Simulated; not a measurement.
# TaN (Fm-3m): mode 4 T1u against volume, fitted and tested on a withheld row

System: TaN (Fm-3m), 1 N and 1 Ta in the cell. From the study “TaN (Fm-3m): zone-centre modes under pressure”.

Method: DFT LDA, scalar-relativistic, plane waves, PAW; PAW set soft_1. Settings shared by all rows: cutoff 420 eV, 16×16×16 k-mesh. These are harmonic frequencies at zero temperature: anharmonic shifts, linewidths and thermal expansion are left out. Spin-orbit coupling is left out, which can matter for the heavy elements here. The PAW files were made for PBE; the program adapts parts of them to the functional of the run, but their partial waves stay those of PBE, an approximation that was not tested in this session. Only the zone centre was solved, so an instability at another wavevector cannot show here.

Each mode is tracked from rest by its pattern, and modes that stay within 0.3 cm⁻¹ of each other stand once; shape and atoms are relaxed in each cell where symmetry leaves them free; all runs use 16×16×16 k points and Methfessel-Paxton smearing of 0.2 eV.

The table, with one value held back:

```csv
volume (Å³/atom),mode 4 T1u (cm⁻¹)
9.245,556.8
9.4504,528.7
9.6559,501.2
9.8613,474.2
10.067,447.6
10.169,434.5
10.272,421.4
10.478,395.4
10.683,369.5
10.889,?
```

What mode 4 T1u should the row at volume = 10.889 Å³/atom hold? Fit a suitable law to the other rows.

**Law.** A mode obeys ln ω = const − γ ln V where its Grüneisen parameter γ is constant; over this range γ drifts, so a cubic in u = ln(V/10.169) is fitted. In symbols, ln ω = c0 + c1 u + c2 u² + c3 u³, with mode 4 T1u in cm⁻¹.

**Fit.** Least squares on 9 rows gives c0 = 6.0743, c1 = -2.995, c2 = -5.275 and c3 = -12.186.

```csv
volume (Å³/atom),ln ω,computed,fit,computed − fit
9.245,6.3222,556.8,556.84,-0.04
9.4504,6.2704,528.7,528.61,0.09
9.6559,6.2170,501.2,501.16,0.04
9.8613,6.1616,474.2,474.23,-0.03
10.067,6.1039,447.6,447.63,-0.03
10.169,6.0742,434.5,434.55,-0.05
10.272,6.0436,421.4,421.39,0.01
10.478,5.9799,395.4,395.28,0.12
10.683,5.9122,369.5,369.57,-0.07
```

At u = 0 the slope gives γ = −c1 = 3, and γ changes by −2 c2 = 10.6 per unit of ln V.

**Prediction.** At volume = 10.889 Å³/atom, the fit gives ln ω = 5.8408, so the law predicts 344.06 cm⁻¹. The computed value is 343.6 cm⁻¹, 0.46 below the prediction (0.1 % of it). The row lies beyond the fitted rows, so this is an extrapolation.

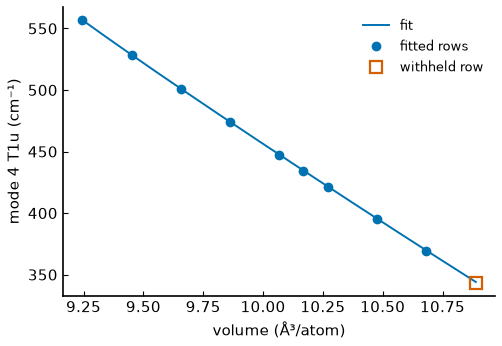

The rows, the fitted law and the withheld row.

Wall times in the study that this comes from, which may hold more runs than are used here (LDA, TaN, 2 atoms, k-mesh 16×16×16, cutoff 420 eV), all on 4 threads of AMD EPYC 7B13 (Zen 3), shared host:

| run | runs | wall time |
| --- | --- | --- |
| cell relaxation | 2 | 2.7 to 3.2 s each |
| DFPT phonons | 10 | 6.5 to 7.2 s each |
| SCF | 9 | 0.91 to 0.96 s each |

[Logs are printed without paths, hosts, clocks, repeated set-up lines and the standing remarks that a program may print on its own settings, such as how far it seeks lower states.]

[Hosts, paths, dates, database ids (printed as entryN), source tags and the programs' standing remarks are cut or masked in the printed files.]
